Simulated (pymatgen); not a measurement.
# Reading strain from powder lines: TiAl₃

TiAl₃ (space group Pmm2, No. 25), a = 2.840 Å, b = 4.681 Å and c = 4.901 Å (computed by DFT). Kinematic patterns for Co Kα radiation (1.7903 Å), computed for this cell and for copies with all axes scaled by −2.0 % and +0.5 %.

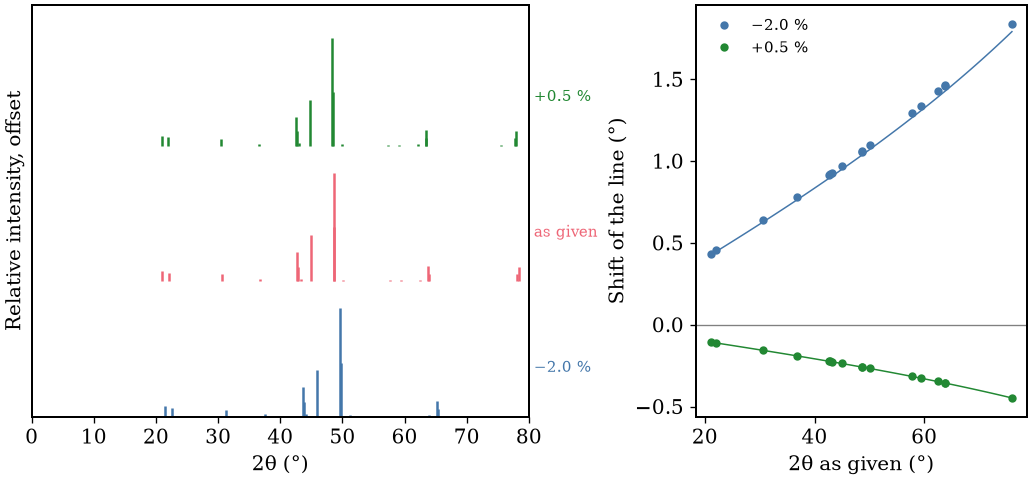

When every axis shrinks by 2.0 %, (001) at 21.05° moves by 0.43° and (122) at 76.00° by 1.84°. Differentiating Bragg's law gives Δ(2θ) = −2 tan θ · Δd/d (the curves on the right), so the same strain shifts lines at high angles most. That's why lattice constants are best taken from them. The structure is taken as given: this run doesn't tell whether it is the form that the compound takes at room conditions.

Wall times of the underlying runs (pymatgen, X-ray powder pattern, TiAl3): 3 runs, 1.4 s each, on 1 thread of Arm Neoverse V1, shared host.
